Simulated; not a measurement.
# Te2Au: properties at the relaxed cell

Aim: for Te2Au, relax it again with other functionals.

Method: DFT PBE, scalar-relativistic, plane waves, PAW.

3 further runs of the same task are left out: 1 that didn't finish, 2 set aside as unsound or not needed.

**1. The system as given**

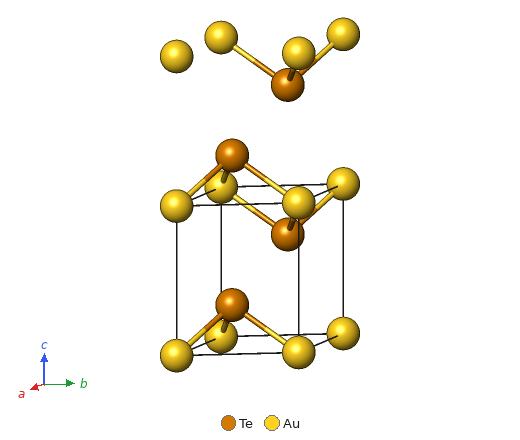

Start, viewed slightly off an axis; tellurium orange, gold amber. 1×1×2 cells are drawn. Atoms on the faces are drawn again on the opposite ones.

As a file:

```cif
data_structure
_symmetry_space_group_name_H-M 'P 1'
_symmetry_Int_Tables_number 1
_cell_length_a 4.2235
_cell_length_b 4.2235
_cell_length_c 5.1803
_cell_angle_alpha 90.000
_cell_angle_beta 90.000
_cell_angle_gamma 120.000
_cell_volume 80.03
loop_
_atom_site_label
_atom_site_type_symbol
_atom_site_fract_x
_atom_site_fract_y
_atom_site_fract_z
_atom_site_occupancy
Te1 Te 0.66667 0.33333 0.28866 1
Te2 Te 0.33333 0.66667 0.71134 1
Au1 Au 0.00000 0.00000 0.00000 1
```

This cell was relaxed beforehand with the same method: volume 26.68 Å³/atom, gap on the mesh none (metal).

**2. Relaxing with LDA**

Contents of input.yaml:

```yaml
crystal:
  lattice:
    - [4.2235396149, 0.0, 0.0]
    - [-2.1117698074, 3.6576926004, 0.0]
    - [0.0, 0.0, 5.1803032353]
  atoms:
    - { symbol: Te, position: [0.6666666667, 0.3333333333, 0.2886587539] }
    - { symbol: Te, position: [0.3333333333, 0.6666666667, 0.7113412461] }
    - { symbol: Au, position: [0.0, 0.0, 0.0] }
basis:
  ecutwfc: 420
kpoints:
  mp_grid: { grid: [12, 12, 8] }
hamiltonian:
  xc: lda
scf:
  occupations: { method: gaussian, width: 0.1 }
output:
  forces: true
  stress: true
  eigenvalues: true
relax:
  adjacent_minimum: "off"
  f_tol: 0.005
  max_steps: 50
  cell: { stress_tol: 0.05 }
```

Started as:

```bash
$ dft run input.yaml --threads 1 --pin off --max-ram 2560MiB --backend cpu --events-out ev --progress --plain --runs-dir out
```

The log of the run:

```text
Warning: RAYON_NUM_THREADS=1 ignored (pool sized by the plan → 1); use --threads N
Engine: dft, aarch64-unknown-linux-gnu
Pseudopotentials: kind: paw
Pseudopotential: Te, paw, valence charge 16, recommended cutoff 420 eV (normal), Te.paw
Pseudopotential: Au, paw, valence charge 19, recommended cutoff 420 eV (normal), Au.paw
Functional definition: SPW92
  exchange = slater_x
  correlation = pw_c
Crystal: 3 atoms, lattice volume = 80.027 Å³
Basis set: ecut = 420 eV, 1535 PW (Γ)
Bands: 31, of which v1, the nominal top of the filled ones, is band 26 counted from 1 (25 counted from 0)
Symmetry: 12 space group operations
Space group: P-3m1 (ITA 164), of the structure as read, at distance tolerance 4.3e-5 Å
k-points: 131 of 1152
Non-local potential: Te, projectors of the file, l = 0: 2, l = 1: 2, l = 2: 2, l = 3: 2
Non-local potential: Au, projectors of the file, l = 0: 3, l = 1: 2, l = 2: 2, l = 3: 1
PAW form: soft (Blöchl's): semilocal exchange-correlation on the pseudo side does not see the compensation charge
PAW frozen core: Te, regenerated for the run's functional, and the local potential with it (the file was generated under x = pbe(κ = 0.804, μ = 0.2195149727645171), c = pbe(β = 0.06672455060314922))
PAW frozen core: Au, regenerated for the run's functional, and the local potential with it (the file was generated under x = pbe(κ = 0.804, μ = 0.2195149727645171), c = pbe(β = 0.06672455060314922))
PAW one-centre angular grid: Te, 590 points (default); XC on 64 Gauss nodes
PAW one-centre angular grid: Au, 590 points (default); XC on 64 Gauss nodes
Initial density: superposition of atomic densities (neutral atoms: chi_scale 0, normalization atom), corrected by the library's trained network
Initial wavefunctions: pseudopotential atomic-orbital guess
Functional: x = slater, c = lda
SCF iter   1: F=—  HF=-26519.578858 eV  |F-HF|=—  |Δ(HF+E_count)|=         —  Δρ=5.31e-3  dr2=1.10e-2  ethr=1.77e-3  ⟨swp⟩=6.5  Hψ=17295  notcnv=0
preconditioner: auto → LDOS  [metal: Δε(μ)=0.014 eV  Ē_g=9.224 eV  σ=0.100 eV  W_gap=0.08  n_scr=22 (ndim 8)  ℏωp=19.9 eV  f_vac=0.015  D(μ)=1.72/eV (n_scr^D=8)  β→1.0]
SCF iter   2: F=—  HF=-26519.576139 eV  |F-HF|=—  |Δ(HF+E_count)|=   2.72e-3  Δρ=1.84e-3  dr2=2.81e-3  ethr=2.15e-5  ⟨swp⟩=2.0  Hψ=7946  notcnv=0
SCF iter   3: F=—  HF=-26519.574619 eV  |F-HF|=—  |Δ(HF+E_count)|=   1.52e-3  Δρ=5.45e-4  dr2=2.38e-4  ethr=5.51e-6  ⟨swp⟩=2.1  Hψ=7127  notcnv=0
SCF iter   4: F=—  HF=-26519.574543 eV  |F-HF|=—  |Δ(HF+E_count)|=   7.67e-5  Δρ=1.35e-4  dr2=1.34e-5  ethr=4.67e-7  ⟨swp⟩=2.0  Hψ=6750  notcnv=0
SCF iter   5: F=—  HF=-26519.574532 eV  |F-HF|=—  |Δ(HF+E_count)|=   1.06e-5  Δρ=2.76e-5  dr2=3.03e-7  ethr=2.64e-8  ⟨swp⟩=2.0  Hψ=6750  notcnv=0
SCF iter   6: F=-26519.574532 eV  HF=-26519.574532 eV  |F-HF|=2.02e-8  |Δ(HF+E_count)|=   9.93e-8  Δρ=6.53e-6  dr2=3.11e-8  ethr=1.96e-10  ⟨swp⟩=8.7  Hψ=18539  notcnv=0
SCF 1 converged in 6 iterations: F = -26519.574532 eV  dr2 = 3.11e-8
relax step   1: F+E_penalty+E_count = -26519.57453204 eV  Δ(F+E_penalty+E_count) = +0.000e0 eV  max|allowed force component| = 2.315e-1 eV/Å  Δτ_max = 0.0000 Å  P = -5.495 GPa  Ω = 80.027 Å³  (6 SCF iters, dr2 threshold 1.00e-7 eV, accepted)
Crystal: 3 atoms, lattice volume = 69.052 Å³
Basis set: ecut = 420 eV, 1373 PW (Γ)
Initial density: handed on by an earlier stage of this run
Initial wavefunctions: those handed on with the density
iter 1 solved again at ethr=6.76e-4 eV; its pass at ethr=3.10e-3 eV (dr2=3.45e-1 eV) is discarded
SCF iter   1: F=—  HF=-26519.627517 eV  |F-HF|=—  |Δ(HF+E_count)|=         —  Δρ=1.58e-2  dr2=3.50e-1  ethr=6.76e-4  ⟨swp⟩=1.0  Hψ=22204  notcnv=0
preconditioner: auto → Kerker (q_TF=auto, 2.594 Å⁻¹)  [metal: Δε(μ)=0.025 eV  Ē_g=10.012 eV  σ=0.100 eV  W_gap=0.14  n_scr=22 (ndim 8)  ℏωp=21.4 eV  f_vac=0.001  D(μ)=1.10/eV (n_scr^D=2)]
SCF iter   2: F=—  HF=-26519.557935 eV  |F-HF|=—  |Δ(HF+E_count)|=   6.96e-2  Δρ=5.79e-3  dr2=4.52e-2  ethr=6.76e-4  ⟨swp⟩=2.0  Hψ=5558  notcnv=0
SCF iter   3: F=—  HF=-26519.548108 eV  |F-HF|=—  |Δ(HF+E_count)|=   9.83e-3  Δρ=2.40e-3  dr2=6.55e-3  ethr=8.87e-5  ⟨swp⟩=1.1  Hψ=5093  notcnv=0
SCF iter   4: F=—  HF=-26519.546413 eV  |F-HF|=—  |Δ(HF+E_count)|=   1.69e-3  Δρ=4.57e-4  dr2=2.60e-4  ethr=1.28e-5  ⟨swp⟩=2.0  Hψ=7295  notcnv=0  defer=2
SCF iter   5: F=—  HF=-26519.546339 eV  |F-HF|=—  |Δ(HF+E_count)|=   7.45e-5  Δρ=1.68e-4  dr2=3.61e-5  ethr=5.09e-7  ⟨swp⟩=2.0  Hψ=5136  notcnv=0  defer=1
SCF iter   6: F=—  HF=-26519.546332 eV  |F-HF|=—  |Δ(HF+E_count)|=   7.08e-6  Δρ=3.45e-5  dr2=1.32e-6  ethr=7.07e-8  ⟨swp⟩=2.9  Hψ=6666  notcnv=0  defer=1
SCF iter   7: F=-26519.546331 eV  HF=-26519.546331 eV  |F-HF|=1.84e-7  |Δ(HF+E_count)|=   3.43e-7  Δρ=1.50e-5  dr2=2.82e-7  ethr=5.88e-10  ⟨swp⟩=9.5  Hψ=19553  notcnv=0
SCF 2 converged in 7 iterations: F = -26519.546331 eV  dr2 = 2.82e-7
relax step   2: F+E_penalty+E_count = -26519.54633117 eV  Δ(F+E_penalty+E_count) = +2.820e-2 eV  max|allowed force component| = 3.726e-1 eV/Å  Δτ_max = 0.0015 Å  P = +8.485 GPa  Ω = 69.052 Å³  energy of the carried Pulay correction = +3.019e-3 eV  (7 SCF iters, dr2 threshold 3.00e-7 eV, rejected (line search))
Crystal: 3 atoms, lattice volume = 75.301 Å³
Basis set: ecut = 420 eV, 1433 PW (Γ)
iter 1 solved again at ethr=2.75e-4 eV; its pass at ethr=3.10e-3 eV (dr2=1.40e-1 eV) is discarded
SCF iter   1: F=—  HF=-26519.710082 eV  |F-HF|=—  |Δ(HF+E_count)|=         —  Δρ=9.34e-3  dr2=1.45e-1  ethr=2.75e-4  ⟨swp⟩=1.0  Hψ=20443  notcnv=0
preconditioner: auto → LDOS  [metal: Δε(μ)=0.015 eV  Ē_g=9.703 eV  σ=0.100 eV  W_gap=0.08  n_scr=22 (ndim 8)  ℏωp=20.5 eV  f_vac=0.011  D(μ)=1.43/eV (n_scr^D=8)  β→1.0]
SCF iter   2: F=—  HF=-26519.679186 eV  |F-HF|=—  |Δ(HF+E_count)|=   3.09e-2  Δρ=4.31e-3  dr2=1.45e-2  ethr=2.75e-4  ⟨swp⟩=2.3  Hψ=5968  notcnv=0
preconditioner: auto → Kerker (q_TF=auto, 2.557 Å⁻¹)  [metal: Δε(μ)=0.031 eV  Ē_g=9.578 eV  σ=0.100 eV  W_gap=0.17  n_scr=22 (ndim 8)  ℏωp=20.5 eV  f_vac=0.007  D(μ)=1.41/eV (n_scr^D=8)  β→0.5]
SCF iter   3: F=—  HF=-26519.675867 eV  |F-HF|=—  |Δ(HF+E_count)|=   3.32e-3  Δρ=9.82e-4  dr2=9.98e-4  ethr=2.84e-5  ⟨swp⟩=2.2  Hψ=6632  notcnv=0
SCF iter   4: F=—  HF=-26519.675571 eV  |F-HF|=—  |Δ(HF+E_count)|=   2.97e-4  Δρ=2.16e-4  dr2=4.22e-5  ethr=1.96e-6  ⟨swp⟩=2.0  Hψ=5138  notcnv=0
SCF iter   5: F=—  HF=-26519.675560 eV  |F-HF|=—  |Δ(HF+E_count)|=   1.04e-5  Δρ=4.97e-5  dr2=2.54e-6  ethr=8.28e-8  ⟨swp⟩=2.0  Hψ=7223  notcnv=0
SCF iter   6: F=—  HF=-26519.675559 eV  |F-HF|=—  |Δ(HF+E_count)|=   1.07e-6  Δρ=1.68e-5  dr2=3.35e-7  ethr=4.98e-9  ⟨swp⟩=2.8  Hψ=6813  notcnv=0
SCF iter   7: F=—  HF=-26519.675559 eV  |F-HF|=—  |Δ(HF+E_count)|=   3.39e-8  Δρ=6.98e-6  dr2=7.81e-8  ethr=6.57e-10  ⟨swp⟩=2.6  Hψ=6568  notcnv=0
SCF iter   8: F=—  HF=-26519.675559 eV  |F-HF|=—  |Δ(HF+E_count)|=   1.30e-8  Δρ=1.60e-6  dr2=2.92e-9  ethr=1.53e-10  ⟨swp⟩=2.0  Hψ=4883  notcnv=0
SCF iter   9: F=—  HF=-26519.675559 eV  |F-HF|=—  |Δ(HF+E_count)|=  2.11e-10  Δρ=4.26e-7  dr2=2.83e-10  ethr=5.72e-12  ⟨swp⟩=2.9  Hψ=6986  notcnv=0
SCF iter  10: F=—  HF=-26519.675559 eV  |F-HF|=—  |Δ(HF+E_count)|=  4.00e-11  Δρ=2.09e-7  dr2=3.95e-11  ethr=1.00e-12  ⟨swp⟩=10.2  Hψ=22686  notcnv=0
SCF iter  11: F=-26519.675559 eV  HF=-26519.675559 eV  |F-HF|=3.64e-12  |Δ(HF+E_count)|=  1.09e-11  Δρ=6.58e-8  dr2=3.89e-12  ethr=1.00e-12  ⟨swp⟩=6.0  Hψ=17265  notcnv=0
SCF 3 converged in 11 iterations: F = -26519.675559 eV  dr2 = 3.89e-12
relax step   3: F+E_penalty+E_count = -26519.67555899 eV  Δ(F+E_penalty+E_count) = -1.010e-1 eV  max|allowed force component| = 4.160e-2 eV/Å  Δτ_max = 0.0006 Å  P = -0.994 GPa  Ω = 75.301 Å³  energy of the carried Pulay correction = +1.247e-3 eV  (11 SCF iters, accepted)
Crystal: 3 atoms, lattice volume = 74.334 Å³
iter 1 solved again at ethr=5.87e-6 eV; its pass at ethr=3.10e-3 eV (dr2=2.99e-3 eV) is discarded
SCF iter   1: F=—  HF=-26519.679058 eV  |F-HF|=—  |Δ(HF+E_count)|=         —  Δρ=1.37e-3  dr2=2.99e-3  ethr=5.87e-6  ⟨swp⟩=1.6  Hψ=19727  notcnv=0
preconditioner: auto → Kerker (q_TF=auto, 2.562 Å⁻¹)  [metal: Δε(μ)=0.026 eV  Ē_g=9.668 eV  σ=0.100 eV  W_gap=0.14  n_scr=22 (ndim 8)  ℏωp=20.7 eV  f_vac=0.006  D(μ)=1.36/eV (n_scr^D=8)]
SCF iter   2: F=—  HF=-26519.678465 eV  |F-HF|=—  |Δ(HF+E_count)|=   5.92e-4  Δρ=5.20e-4  dr2=4.21e-4  ethr=5.87e-6  ⟨swp⟩=2.0  Hψ=4380  notcnv=0
SCF iter   3: F=—  HF=-26519.678378 eV  |F-HF|=—  |Δ(HF+E_count)|=   8.71e-5  Δρ=2.14e-4  dr2=5.17e-5  ethr=8.25e-7  ⟨swp⟩=2.0  Hψ=4625  notcnv=0
SCF iter   4: F=—  HF=-26519.678363 eV  |F-HF|=—  |Δ(HF+E_count)|=   1.51e-5  Δρ=3.73e-5  dr2=2.73e-6  ethr=1.01e-7  ⟨swp⟩=2.0  Hψ=7389  notcnv=0
SCF iter   5: F=-26519.678362 eV  HF=-26519.678362 eV  |F-HF|=1.25e-7  |Δ(HF+E_count)|=   7.10e-7  Δρ=1.19e-5  dr2=2.04e-7  ethr=5.88e-10  ⟨swp⟩=7.2  Hψ=18379  notcnv=0
SCF 4 converged in 5 iterations: F = -26519.678362 eV  dr2 = 2.04e-7
relax step   4: F+E_penalty+E_count = -26519.67836236 eV  Δ(F+E_penalty+E_count) = -2.803e-3 eV  max|allowed force component| = 5.902e-3 eV/Å  Δτ_max = 0.0002 Å  P = +0.168 GPa  Ω = 74.334 Å³  energy of the carried Pulay correction = +1.512e-3 eV  (5 SCF iters, dr2 threshold 3.00e-7 eV, accepted)
Crystal: 3 atoms, lattice volume = 74.470 Å³
iter 1 solved again at ethr=8.08e-8 eV; its pass at ethr=3.10e-3 eV (dr2=4.12e-5 eV) is discarded
SCF iter   1: F=—  HF=-26519.678409 eV  |F-HF|=—  |Δ(HF+E_count)|=         —  Δρ=1.91e-4  dr2=5.64e-5  ethr=8.08e-8  ⟨swp⟩=2.0  Hψ=19199  notcnv=0
preconditioner: auto → Kerker (q_TF=auto, 2.561 Å⁻¹)  [metal: Δε(μ)=0.013 eV  Ē_g=9.672 eV  σ=0.100 eV  W_gap=0.07  n_scr=22 (ndim 8)  ℏωp=20.6 eV  f_vac=0.006  D(μ)=1.37/eV (n_scr^D=8)]
SCF iter   2: F=—  HF=-26519.678398 eV  |F-HF|=—  |Δ(HF+E_count)|=   1.12e-5  Δρ=7.29e-5  dr2=7.24e-6  ethr=8.08e-8  ⟨swp⟩=2.0  Hψ=4869  notcnv=0
SCF iter   3: F=—  HF=-26519.678396 eV  |F-HF|=—  |Δ(HF+E_count)|=   1.63e-6  Δρ=2.95e-5  dr2=9.60e-7  ethr=1.42e-8  ⟨swp⟩=1.8  Hψ=4323  notcnv=0
SCF iter   4: F=-26519.678396 eV  HF=-26519.678396 eV  |F-HF|=2.11e-8  |Δ(HF+E_count)|=   2.35e-7  Δρ=5.63e-6  dr2=3.30e-8  ethr=1.48e-10  ⟨swp⟩=4.2  Hψ=19221  notcnv=0
SCF 5 converged in 4 iterations: F = -26519.678396 eV  dr2 = 3.30e-8
relax step   5: F+E_penalty+E_count = -26519.67839594 eV  Δ(F+E_penalty+E_count) = -3.359e-5 eV  max|allowed force component| = 2.286e-4 eV/Å  Δτ_max = 0.0001 Å  P = +0.002 GPa  Ω = 74.470 Å³  energy of the carried Pulay correction = +1.475e-3 eV  (4 SCF iters, dr2 threshold 7.54e-8 eV, accepted)
Initial wavefunctions: pseudopotential atomic-orbital guess (no wavefunctions were taken with the density)
iter 1 solved again at ethr=7.47e-8 eV; its pass at ethr=3.10e-3 eV (dr2=3.81e-5 eV) is discarded
SCF iter   1: F=—  HF=-26519.676886 eV  |F-HF|=—  |Δ(HF+E_count)|=         —  Δρ=1.10e-4  dr2=1.30e-6  ethr=7.47e-8  ⟨swp⟩=4.0  Hψ=27816  notcnv=0
preconditioner: auto → Kerker (q_TF=auto, 2.561 Å⁻¹)  [metal: Δε(μ)=0.014 eV  Ē_g=9.670 eV  σ=0.100 eV  W_gap=0.08  n_scr=22 (ndim 8)  ℏωp=20.6 eV  f_vac=0.006  D(μ)=1.37/eV (n_scr^D=8)]
SCF iter   2: F=—  HF=-26519.676882 eV  |F-HF|=—  |Δ(HF+E_count)|=   4.78e-6  Δρ=5.61e-5  dr2=3.51e-7  ethr=2.55e-9  ⟨swp⟩=2.5  Hψ=7822  notcnv=0
SCF iter   3: F=—  HF=-26519.676882 eV  |F-HF|=—  |Δ(HF+E_count)|=   2.28e-8  Δρ=1.03e-5  dr2=2.80e-8  ethr=6.89e-10  ⟨swp⟩=2.0  Hψ=5895  notcnv=0
SCF iter   4: F=—  HF=-26519.676882 eV  |F-HF|=—  |Δ(HF+E_count)|=   4.71e-9  Δρ=1.14e-6  dr2=1.21e-9  ethr=5.48e-11  ⟨swp⟩=2.0  Hψ=5541  notcnv=0
SCF iter   5: F=—  HF=-26519.676882 eV  |F-HF|=—  |Δ(HF+E_count)|=  3.46e-10  Δρ=3.08e-7  dr2=9.05e-11  ethr=2.36e-12  ⟨swp⟩=2.5  Hψ=6678  notcnv=0
SCF iter   6: F=-26519.676882 eV  HF=-26519.676882 eV  |F-HF|=1.09e-11  |Δ(HF+E_count)|=  1.09e-11  Δρ=1.61e-7  dr2=2.35e-11  ethr=1.00e-12  ⟨swp⟩=6.6  Hψ=18765  notcnv=0
SCF 6 converged in 6 iterations: F = -26519.676882 eV  dr2 = 2.35e-11
relax step   6: F+E_penalty+E_count = -26519.67688160 eV  Δ(F+E_penalty+E_count) = +1.514e-3 eV  max|allowed force component| = 4.966e-4 eV/Å  Δτ_max = 0.0000 Å  P = +0.001 GPa  Ω = 74.470 Å³  stress off target by 3.10e-3 GPa  SCF on the basis re-selected at this cell (its energy is not comparable with the rows above)  (6 SCF iters)
basis re-selected at this cell: Δ(F+E_penalty+E_count) = +1.514e-3 eV, ΔP = -0.001 GPa vs the last step (what re-selecting the basis moved, of the pressure what is left beyond the Pulay correction that the steps carried, after the strain that the cell walked since its last selection, with what the two solves' SCF thresholds leave and, on support functions, any second-order correction that the steps lacked; it is no measure of the basis error at this ecutwfc). This SCF's stress stands 3.10e-3 GPa from its target on what of the cell is left free (relax.cell.stress_tol is 5.00e-2 GPa) and its largest allowed force component is 4.97e-4 eV/Å (relax.f_tol is 5.00e-3 eV/Å): within both
SCF converged after 6 iterations
Free energy (F): -26519.676882 eV
Harris-Foulkes:  -26519.676882 eV  (|F-HF|=1.09e-11)
Internal energy: -26519.670019 eV  (E = F + TS)
E sigma→0 (E₀):  -26519.673450 eV
Entropy (-TS):   -0.006863 eV (-2.288 meV/atom)
Fermi energy:    13.153251 eV
--- Per-component energies (eV) ---
  E_band       = -758.823019
  E_kinetic    = 970.311525
  E_local      = -4474.182780  (includes V_loc(G=0)·N_el)
  E_nonlocal   = -529.853240
  E_hartree    = 2446.549052
  E_xc         = -476.213634
  E_vxc        = -487.056197  (∫ρ·V_xc dr)
  E_paw        = -18442.691065  (= ΣΔE_a)
  E_vpaw       = -1131.141209  (= ΣTr[D̂ρ^β])
  E_aug_tail   = 0.000893  (compensation charges beyond the density's cutoff)
  E_ewald      = -6015.470810
  E_core_change = 1.880040  (= ΣΔE_core)
  E_smearing   = -0.006863  (= −TS)
  E_closure    = 0.000000  (closes the sum)
  Σ components = -26519.676882   (vs F -26519.676882, Δ=0.00e0)
--- Forces (eV/Å), atoms counted from 1 ---
  atom   1  Te     0.00000000    -0.00000000     0.00049661
  atom   2  Te    -0.00000000     0.00000000    -0.00049661
  atom   3  Au     0.00000000     0.00000000     0.00000000
  max |Σ_I F_I| component: 1.16e-18 eV/Å
--- Stress (GPa, compression-positive) ---
        0.003101      -0.000000      -0.000000
       -0.000000       0.003101       0.000000
        0.000000       0.000000      -0.002909
  P = ⅓ Tr σ = 0.0011 GPa (0.011 kbar)
--- Band table (eV; the first three rows and the last of 131) ---
  k-point 0: bands = ["-93.2239", "-44.5516", "-44.5516", "-44.4959", "-24.1183", "-24.1183", "-24.1061", "-24.0914", "-24.0897", "-24.0897", "-24.0781", "-24.0781", "-24.0704", "-24.0704", "-0.7290", "2.9242", "6.4599", "7.1637", "7.1637", "8.4037", "8.4037", "9.3649", "12.7069", "12.7069", "12.8283", "12.8283", "14.2213", "16.1862", "16.2992", "19.0593", "19.0593"]
  k-point 1: bands = ["-93.2239", "-44.5516", "-44.5516", "-44.4959", "-24.1179", "-24.1179", "-24.1061", "-24.0914", "-24.0904", "-24.0904", "-24.0776", "-24.0776", "-24.0705", "-24.0705", "-0.6483", "2.6280", "6.7746", "7.1784", "7.1784", "8.3982", "8.3982", "9.4277", "12.2783", "12.2783", "13.3198", "13.3198", "13.9068", "15.8614", "16.9453", "18.9036", "18.9036"]
  k-point 2: bands = ["-93.2239", "-44.5516", "-44.5516", "-44.4959", "-24.1169", "-24.1169", "-24.1061", "-24.0921", "-24.0921", "-24.0913", "-24.0766", "-24.0766", "-24.0709", "-24.0709", "-0.4100", "1.9800", "7.2145", "7.2145", "7.4227", "8.3862", "8.3862", "9.6583", "11.8872", "11.8872", "13.0674", "13.8888", "13.8888", "16.0905", "17.5961", "18.5197", "18.5197"]
  k-point 130: bands = ["-93.2239", "-44.5526", "-44.5526", "-44.4958", "-24.1149", "-24.1036", "-24.1036", "-24.0914", "-24.0914", "-24.0844", "-24.0827", "-24.0793", "-24.0793", "-24.0726", "1.5506", "1.5506", "7.0771", "7.0771", "7.6496", "8.3533", "8.3533", "8.5955", "8.6024", "9.4390", "9.4390", "15.5598", "15.5598", "18.3829", "19.4548", "19.7260", "19.7260"]
--- Relaxed structure (5 steps of the walk, 4 accepted, 1 SCFs on fresh bases) ---
  F+E_penalty+E_count = -26519.67688160 eV   max|allowed force component| = 4.966e-4 eV/Å   (the final SCF, on the basis selected at the relaxed cell)
  cell:  # Å, volume = 74.4697 Å³
    - [4.124824127433646, -2.819278230237889e-11, -3.731501436129223e-18]
    - [-2.0624120636924075, 3.5722024805146146, 7.46300287217009e-18]
    - [-4.5768030430367e-18, 7.927255406775409e-18, 5.054035801734537]
  atoms:
    - { symbol: Te, position: [0.6666666666666666, 0.3333333333333333, 0.28877893994520293] }
    - { symbol: Te, position: [0.3333333333333333, 0.6666666666666665, 0.711221060054797] }
    - { symbol: Au, position: [1.6513072400734107e-35, 1.2363689003379222e-35, -1.03272051037874e-36] }
```

Wall time 85 s (1 thread of Arm Neoverse V2, shared host); peak memory 0.51 GiB.

The steps of the relaxation:

| step | energy from step 1 (eV/cell) | largest force component (eV/Å) | pressure (GPa) | volume (Å³) |
| --- | --- | --- | --- | --- |
| 1 | 0.0000 | 0.2315 | -5.50 | 80.03 |
| 2 | 0.0282 | 0.3726 | 8.48 | 69.05 |
| 3 | -0.1010 | 0.0416 | -0.99 | 75.30 |
| 4 | -0.1038 | 0.0059 | 0.17 | 74.33 |
| 5 | -0.1039 | 0.0002 | 0.00 | 74.47 |
| 6 | -0.1024 | 0.0005 | 0.00 | 74.47 |

Step 1 is the start. Step 6 repeats the geometry before it on a plane-wave basis chosen anew for that cell, so its energy need not be comparable with the rows above. Step 2 was tried and not accepted.

|  | before | after | change |
| --- | --- | --- | --- |
| a (Å) | 4.224 | 4.125 | -2.3 % |
| b (Å) | 4.224 | 4.125 | -2.3 % |
| c (Å) | 5.180 | 5.054 | -2.4 % |
| volume (Å³/atom) | 26.68 | 24.82 | -6.9 % |
| shortest distance (Å) | 2.860 | 2.793 | -2.4 % |
| space group (0.01 Å) | P-3m1 | P-3m1 | same |

Forces and stress were held to the start's 12 operations: a distortion of lower symmetry was not tested.

[end of part 1 of 2]
